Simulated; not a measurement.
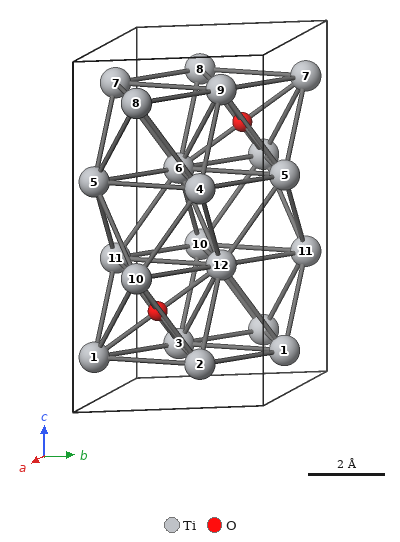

The structure as given in the input (ball-and-stick view of the cell of the calculation, seen slightly off an axis; atoms are numbered from 1 in the order of the input).

Field-gradient calculation, with input and output: Ti6O (charge −1) (part 1 of 2)

- system: Ti6O (P-31c, 14 atoms in the cell, total charge −1)
- method: DFT, PBE, plane waves, PAW, no spin polarisation

The structure derives from an entry of the Crystallography Open Database. Figures and captions count atoms from 1; the log counts them from 0 in places.

Output:
```
Engine: dft, x86_64-unknown-linux-gnu
Pseudopotentials: kind: paw
Pseudopotential: Ti, paw, valence charge 12, recommended cutoff 420 eV (normal), Ti.paw
Pseudopotential: O, paw, valence charge 6, recommended cutoff 420 eV (normal), O.paw
Functional definition: PBE
  parameter kappa = 0.804
  parameter beta = 0.06672455060314922
  exchange = pbe_x(kappa = kappa, mu = beta*pi^2/3)
  correlation = pbe_c(beta = beta)
Crystal: 14 atoms, lattice volume = 216.903 Å³
Basis set: ecut = 420 eV, 4249 PW (Γ), exchange–correlation on 72×72×128 points (8 copies of the dense FFT grid, shifted against one another)
Bands: 95, of which v1, the nominal top of the filled ones, is band 79 counted from 1 (78 counted from 0)
Symmetry: 12 space group operations
Space group: P-31c (ITA 163), of the structure as read, at distance tolerance 6.0e-5 Å
k-points: 35 of 256
Non-local potential: Ti, projectors of the file, l = 0: 3, l = 1: 2, l = 2: 3, l = 3: 1
Non-local potential: O, projectors of the file, l = 0: 2, l = 1: 2, l = 2: 1
PAW form: soft (Blöchl's): semilocal exchange-correlation on the pseudo side does not see the compensation charge
PAW one-centre angular grid: Ti, 590 points (default); XC on 64 Gauss nodes
PAW one-centre angular grid: O, 110 points (default); XC on 64 Gauss nodes
Initial density: superposition of atomic densities (chi_scale 0.3, normalization cell, long waves kept (reshape's long-wave potential 0.16 eV rms))
Initial wavefunctions: pseudopotential atomic-orbital guess
Functional: x = pbe(κ = 0.804, μ = 0.2195149727645171), c = pbe(β = 0.06672455060314922)
SCF iter   1: F=—  HF=-31295.565860 eV  |F-HF|=—  |Δ(HF+E_count)|=         —  Δρ=4.31e-1  dr2=7.89e2  ethr=3.10e-3  ⟨swp⟩=7.7  Hψ=14542  notcnv=0
preconditioner: auto → Kerker (q_TF=auto, 2.585 Å⁻¹)  [metal: Δε(μ)=0.003 eV  Ē_g=2.990 eV  σ=0.050 eV  W_gap=0.02  n_scr=66 (ndim 8)  ℏωp=19.7 eV  f_vac=0.000  D(μ)=19.42/eV (n_scr^D=246)]
SCF iter   2: F=—  HF=-31133.472131 eV  |F-HF|=—  |Δ(HF+E_count)|=    1.62e2  Δρ=8.09e-2  dr2=3.71e1  ethr=3.10e-3  ⟨swp⟩=8.9  Hψ=17033  notcnv=0  defer=8
SCF iter   3: F=—  HF=-31127.513862 eV  |F-HF|=—  |Δ(HF+E_count)|=    5.96e0  Δρ=5.12e-2  dr2=1.20e1  ethr=3.10e-3  ⟨swp⟩=5.3  Hψ=7437  notcnv=0  defer=9
SCF iter   4: F=—  HF=-31123.958117 eV  |F-HF|=—  |Δ(HF+E_count)|=    3.56e0  Δρ=2.16e-2  dr2=1.56e0  ethr=3.10e-3  ⟨swp⟩=3.5  Hψ=6894  notcnv=0  defer=5
SCF iter   5: F=—  HF=-31123.647588 eV  |F-HF|=—  |Δ(HF+E_count)|=   3.11e-1  Δρ=6.02e-3  dr2=1.08e-1  ethr=9.94e-4  ⟨swp⟩=5.8  Hψ=6425  notcnv=0  defer=15
SCF iter   6: F=—  HF=-31123.623179 eV  |F-HF|=—  |Δ(HF+E_count)|=   2.44e-2  Δρ=1.19e-3  dr2=4.68e-3  ethr=6.86e-5  ⟨swp⟩=4.5  Hψ=5554  notcnv=0  defer=16
SCF iter   7: F=—  HF=-31123.622574 eV  |F-HF|=—  |Δ(HF+E_count)|=   6.05e-4  Δρ=2.85e-4  dr2=1.99e-4  ethr=2.98e-6  ⟨swp⟩=2.9  Hψ=5219  notcnv=0  defer=4
SCF iter   8: F=—  HF=-31123.622517 eV  |F-HF|=—  |Δ(HF+E_count)|=   5.74e-5  Δρ=4.90e-5  dr2=6.12e-6  ethr=1.27e-7  ⟨swp⟩=2.4  Hψ=4560  notcnv=0  defer=3
SCF iter   9: F=—  HF=-31123.622920 eV  |F-HF|=—  |Δ(HF+E_count)|=   4.04e-4  Δρ=1.49e-5  dr2=4.32e-7  ethr=3.90e-9  ⟨swp⟩=2.8  Hψ=6001  notcnv=0  defer=3
SCF iter  10: F=-31123.622920 eV  HF=-31123.622920 eV  |F-HF|=1.02e-8  |Δ(HF+E_count)|=   8.91e-8  Δρ=3.80e-6  dr2=2.89e-8  ethr=6.37e-11  ⟨swp⟩=18.6  Hψ=25945  notcnv=0
SCF 1 converged in 10 iterations: F = -31123.622920 eV  dr2 = 2.89e-8
  greatest PAW one-centre occupation: 0.999 electrons in one spin orbital (limit 2), on the Ti atom at site 11 (counted from 0), in its partial waves of l = 0
```

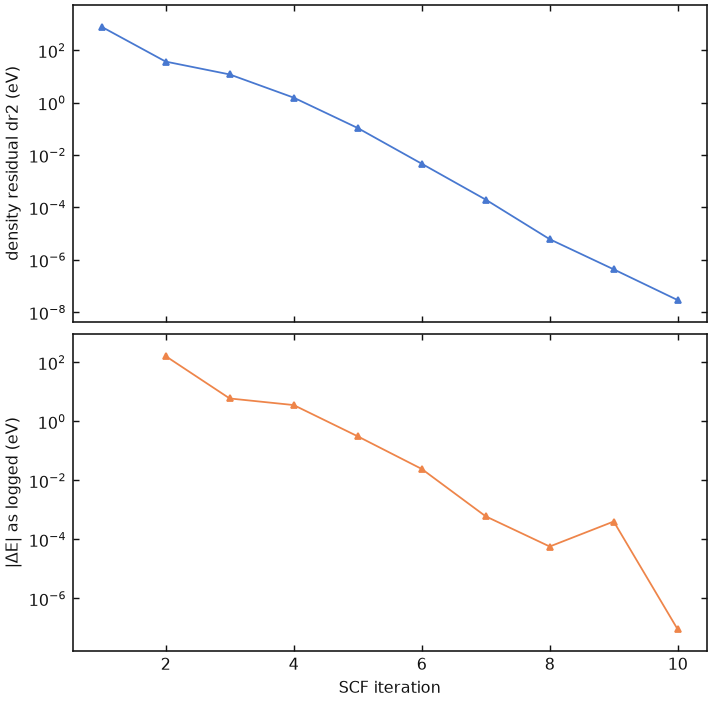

Convergence of the self-consistent field: density residual dr2 and size of the energy change against the SCF iteration. The residual falls at every step.

```
SCF converged after 10 iterations
Free energy (F): -31123.622920 eV
Harris-Foulkes:  -31123.622920 eV  (|F-HF|=1.02e-8)
Internal energy: -31123.525089 eV  (E = F + TS)
E sigma→0 (E₀):  -31123.574005 eV
Entropy (-TS):   -0.097831 eV (-6.988 meV/atom)
Fermi energy:    13.642616 eV
--- Per-component energies (eV) ---
  E_band       = -1848.128178
  E_kinetic    = 3639.973301
  E_local      = -10489.229278  (includes V_loc(G=0)·N_el)
  E_nonlocal   = 194.094525
  E_hartree    = 4299.534892
  E_xc         = -1328.754464
  E_vxc        = -1667.221619  (∫ρ·V_xc dr)
  E_paw        = -12889.893971  (= ΣΔE_a)
  E_vpaw       = -2124.827203  (= ΣTr[D̂ρ^β])
  E_aug_tail   = 0.006089  (compensation charges beyond the density's cutoff)
  E_ewald      = -14549.256183
  E_smearing   = -0.097831  (= −TS)
  E_closure    = -0.000000  (closes the sum)
  E_deformation_potential = -22.577107  (in the stress; not in F)
  Σ components = -31123.622920   (vs F -31123.622920, Δ=0.00e0)
--- Forces (eV/Å), atoms counted from 1 ---
  atom   1  Ti    -0.08329107     0.22728138    -0.57995391
  atom   2  Ti    -0.15518591    -0.18577287    -0.57995391
  atom   3  Ti     0.23847698    -0.04150851    -0.57995391
  atom   4  Ti     0.23847698     0.04150851    -0.57995391
  atom   5  Ti    -0.08329107    -0.22728138    -0.57995391
  atom   6  Ti    -0.15518591     0.18577287    -0.57995391
  atom   7  Ti     0.08329107    -0.22728138     0.57995391
  atom   8  Ti     0.15518591     0.18577287     0.57995391
  atom   9  Ti    -0.23847698     0.04150851     0.57995391
  atom  10  Ti    -0.23847698    -0.04150851     0.57995391
  atom  11  Ti     0.08329107     0.22728138     0.57995391
  atom  12  Ti     0.15518591    -0.18577287     0.57995391
  atom  13  O      0.00000000    -0.00000000     0.00000000
  atom  14  O      0.00000000     0.00000000     0.00000000
  max |Σ_I F_I| component: 4.44e-16 eV/Å
--- Stress (GPa, compression-positive) ---
       -6.128957      -0.000000      -0.000000
        0.000000      -6.128957       0.000000
       -0.000000       0.000000      -5.615268
  P = ⅓ Tr σ = -5.9577 GPa (-59.577 kbar)
--- PAW observables at the nuclei: V_zz in 10²¹ V/m², potentials from the cell's mean, atoms counted from 1 ---
  atom   1  Ti V_zz =    -2.007269   η = 0.3039   by run symmetry: allowed   C_q = -11.9883 MHz
            electrostatic potential = -2531.404936 V   contact ρ = none
  atom   2  Ti V_zz =    -2.007269   η = 0.3039   by run symmetry: allowed   C_q = -11.9883 MHz
            electrostatic potential = -2531.404936 V   contact ρ = none
  atom   3  Ti V_zz =    -2.007269   η = 0.3039   by run symmetry: allowed   C_q = -11.9883 MHz
            electrostatic potential = -2531.404936 V   contact ρ = none
  atom   4  Ti V_zz =    -2.007269   η = 0.3039   by run symmetry: allowed   C_q = -11.9883 MHz
            electrostatic potential = -2531.404936 V   contact ρ = none
  atom   5  Ti V_zz =    -2.007269   η = 0.3039   by run symmetry: allowed   C_q = -11.9883 MHz
            electrostatic potential = -2531.404936 V   contact ρ = none
  atom   6  Ti V_zz =    -2.007269   η = 0.3039   by run symmetry: allowed   C_q = -11.9883 MHz
            electrostatic potential = -2531.404936 V   contact ρ = none
  atom   7  Ti V_zz =    -2.007269   η = 0.3039   by run symmetry: allowed   C_q = -11.9883 MHz
            electrostatic potential = -2531.404936 V   contact ρ = none
  atom   8  Ti V_zz =    -2.007269   η = 0.3039   by run symmetry: allowed   C_q = -11.9883 MHz
            electrostatic potential = -2531.404936 V   contact ρ = none
  atom   9  Ti V_zz =    -2.007269   η = 0.3039   by run symmetry: allowed   C_q = -11.9883 MHz
            electrostatic potential = -2531.404936 V   contact ρ = none
  atom  10  Ti V_zz =    -2.007269   η = 0.3039   by run symmetry: allowed   C_q = -11.9883 MHz
            electrostatic potential = -2531.404936 V   contact ρ = none
  atom  11  Ti V_zz =    -2.007269   η = 0.3039   by run symmetry: allowed   C_q = -11.9883 MHz
            electrostatic potential = -2531.404936 V   contact ρ = none
  atom  12  Ti V_zz =    -2.007269   η = 0.3039   by run symmetry: allowed   C_q = -11.9883 MHz
            electrostatic potential = -2531.404936 V   contact ρ = none
  atom  13  O  V_zz =    -0.558924   η = 0.0000   by run symmetry: allowed   C_q = +0.3457 MHz
            electrostatic potential = -625.292447 V   contact ρ = none
  atom  14  O  V_zz =    -0.558924   η = 0.0000   by run symmetry: allowed   C_q = +0.3457 MHz
            electrostatic potential = -625.292447 V   contact ρ = none
--- Band table (eV; the first three rows and the last of 35) ---
  k-point 0: bands = ["-43.2891", "-43.2331", "-43.2272", "-43.1706", "-43.1565", "-43.1565", "-43.1565", "-43.1565", "-43.1547", "-43.1547", "-43.1546", "-43.1546", "-19.9456", "-19.8050", "-19.7297", "-19.7297", "-19.6941", "-19.6941", "-19.6541", "-19.5825", "-19.5760", "-19.5730", "-19.5646", "-19.5555", "-19.5555", "-19.5450", "-19.5450", "-19.5144", "-19.5130", "-19.4736", "-19.4736", "-19.4703", "-19.4703", "-19.4532", "-19.4314", "-19.3311", "-19.3311", "-19.3066", "-19.3066", "-19.2792", "-19.2792", "-19.2426", "-19.2426", "-19.2394", "-19.2394", "-19.2194", "-19.1995", "-19.1995", "-7.2545", "-7.2375", "6.1732", "6.3612", "6.4068", "6.4068", "6.4217", "6.4217", "8.0747", "9.8700", "10.1562", "11.6142", "11.9917", "12.0306", "12.1133", "12.1133", "12.2470", "12.2470", "12.3019", "12.3025", "12.4644", "12.6610", "12.7658", "12.7658", "13.0157", "13.0157", "13.2243", "13.2243", "13.3828", "13.3953", "13.3953", "13.5662", "13.7371", "13.9638", "13.9638", "14.0101", "14.0101", "14.1548", "14.1548", "14.2743", "14.6725", "14.6725", "15.0144", "15.0529", "15.0529", "15.0776", "15.0983"]
  k-point 1: bands = ["-43.2846", "-43.2529", "-43.2073", "-43.1751", "-43.1565", "-43.1565", "-43.1565", "-43.1565", "-43.1547", "-43.1547", "-43.1546", "-43.1546", "-19.9257", "-19.8223", "-19.7169", "-19.7169", "-19.6845", "-19.6845", "-19.6550", "-19.6387", "-19.6066", "-19.6018", "-19.6018", "-19.5751", "-19.5751", "-19.5657", "-19.5398", "-19.5120", "-19.4715", "-19.4435", "-19.4435", "-19.4394", "-19.4200", "-19.4200", "-19.4111", "-19.3429", "-19.3429", "-19.3195", "-19.3195", "-19.2776", "-19.2776", "-19.2569", "-19.2569", "-19.2447", "-19.2254", "-19.2254", "-19.2028", "-19.2028", "-7.2520", "-7.2400", "6.1938", "6.3243", "6.4089", "6.4089", "6.4195", "6.4195", "8.2343", "9.2765", "10.7450", "11.5502", "12.0346", "12.0804", "12.1501", "12.1501", "12.2579", "12.2580", "12.2580", "12.2986", "12.4533", "12.5704", "12.7056", "12.7056", "12.8749", "12.8749", "13.3247", "13.3391", "13.3391", "13.4736", "13.4770", "13.4770", "13.8669", "13.9312", "13.9312", "13.9708", "13.9708", "14.2253", "14.2253", "14.2265", "14.5739", "14.5739", "14.9419", "14.9497", "15.1148", "15.1148", "15.2816"]
  k-point 2: bands = ["-43.2719", "-43.2719", "-43.1881", "-43.1881", "-43.1565", "-43.1565", "-43.1565", "-43.1565", "-43.1546", "-43.1546", "-43.1546", "-43.1546", "-19.8741", "-19.8741", "-19.6859", "-19.6859", "-19.6859", "-19.6859", "-19.6612", "-19.6612", "-19.6203", "-19.6203", "-19.6203", "-19.6203", "-19.5987", "-19.5987", "-19.5066", "-19.5066", "-19.4606", "-19.4606", "-19.3922", "-19.3922", "-19.3922", "-19.3922", "-19.3528", "-19.3528", "-19.3528", "-19.3528", "-19.3149", "-19.3149", "-19.2702", "-19.2702", "-19.2702", "-19.2702", "-19.2120", "-19.2120", "-19.2120", "-19.2120", "-7.2459", "-7.2459", "6.2516", "6.2516", "6.4143", "6.4143", "6.4143", "6.4143", "8.6644", "8.6644", "11.2878", "11.2878", "12.1314", "12.1314", "12.2290", "12.2290", "12.2290", "12.2290", "12.2305", "12.2305", "12.4556", "12.4556", "12.7120", "12.7120", "12.7120", "12.7120", "13.3326", "13.3326", "13.4844", "13.4844", "13.4844", "13.4844", "13.9175", "13.9175", "13.9175", "13.9175", "14.0768", "14.0768", "14.3846", "14.3846", "14.3846", "14.3846", "14.9110", "14.9110", "15.3440", "15.3440", "15.3440"]
  k-point 34: bands = ["-43.2184", "-43.2168", "-43.2007", "-43.1978", "-43.1974", "-43.1846", "-43.1706", "-43.1695", "-43.1625", "-43.1506", "-43.1501", "-43.1470", "-19.8669", "-19.8607", "-19.7573", "-19.7170", "-19.7121", "-19.6877", "-19.6754", "-19.6468", "-19.6112", "-19.6008", "-19.5781", "-19.5742", "-19.5673", "-19.5319", "-19.5180", "-19.4463", "-19.4420", "-19.4247", "-19.3960", "-19.3862", "-19.3797", "-19.3650", "-19.3504", "-19.3490", "-19.3326", "-19.3310", "-19.3278", "-19.3274", "-19.3087", "-19.3038", "-19.2849", "-19.2758", "-19.2731", "-19.2660", "-19.2474", "-19.2474", "-7.2307", "-7.2293", "6.2496", "6.2630", "6.2930", "6.3009", "6.4690", "6.4882", "10.3072", "10.3702", "10.8430", "10.9819", "11.0124", "11.2635", "11.3705", "11.7808", "11.8848", "11.9248", "12.0261", "12.0977", "12.2232", "12.3845", "12.4659", "12.5023", "12.6234", "12.7164", "13.0525", "13.1245", "13.2045", "13.2358", "13.9305", "13.9649", "13.9923", "14.1183", "14.1579", "14.1830", "14.2519", "14.2901", "14.3351", "14.5327", "14.5540", "14.5734", "15.0432", "15.2951", "15.3846", "15.3908", "15.4568"]
--- Löwdin populations: 14 sites ---
  site symbol       q [e]
     0     Ti     11.8216
     1     Ti     11.8216
     2     Ti     11.8216
     3     Ti     11.8216
     4     Ti     11.8216
     5     Ti     11.8216
     6     Ti     11.8216
     7     Ti     11.8216
     8     Ti     11.8216
     9     Ti     11.8216
    10     Ti     11.8216
    11     Ti     11.8216
    12      O      6.6596
    13      O      6.6596
  spilling = 0.011602 (of n_electrons = 157.000000)
```

File populations.tsv:
```
# site	symbol	l	j	q
# orbitals = lowdin
# n_electrons = 157.000000
# spilling = 0.011602
0	Ti	0_3S	-	1.928468
0	Ti	0_4S	-	0.876201
0	Ti	1_3P	-	5.990210
0	Ti	2_3D	-	3.026726
1	Ti	0_3S	-	1.928468
1	Ti	0_4S	-	0.876201
1	Ti	1_3P	-	5.990210
1	Ti	2_3D	-	3.026726
2	Ti	0_3S	-	1.928468
2	Ti	0_4S	-	0.876201
2	Ti	1_3P	-	5.990210
2	Ti	2_3D	-	3.026726
3	Ti	0_3S	-	1.928468
3	Ti	0_4S	-	0.876201
3	Ti	1_3P	-	5.990210
3	Ti	2_3D	-	3.026726
4	Ti	0_3S	-	1.928468
4	Ti	0_4S	-	0.876201
4	Ti	1_3P	-	5.990210
4	Ti	2_3D	-	3.026726
5	Ti	0_3S	-	1.928468
5	Ti	0_4S	-	0.876201
5	Ti	1_3P	-	5.990210
5	Ti	2_3D	-	3.026726
6	Ti	0_3S	-	1.928468
6	Ti	0_4S	-	0.876201
6	Ti	1_3P	-	5.990210
6	Ti	2_3D	-	3.026726
7	Ti	0_3S	-	1.928468
7	Ti	0_4S	-	0.876201
7	Ti	1_3P	-	5.990210
7	Ti	2_3D	-	3.026726
8	Ti	0_3S	-	1.928468
8	Ti	0_4S	-	0.876201
8	Ti	1_3P	-	5.990210
8	Ti	2_3D	-	3.026726
9	Ti	0_3S	-	1.928468
9	Ti	0_4S	-	0.876201
9	Ti	1_3P	-	5.990210
9	Ti	2_3D	-	3.026726
10	Ti	0_3S	-	1.928468
10	Ti	0_4S	-	0.876201
```

The run behind this (14 atoms in its input) took 20 s of wall time on one thread of AMD EPYC 9R45 (Zen 5), with a peak memory of 0.83 GiB. The command was `dft run input.yaml --threads 1 --pin off --max-ram 3072MiB --backend cpu --events-out ev --progress --plain --runs-dir out`. The host was shared, and the program was a development build.
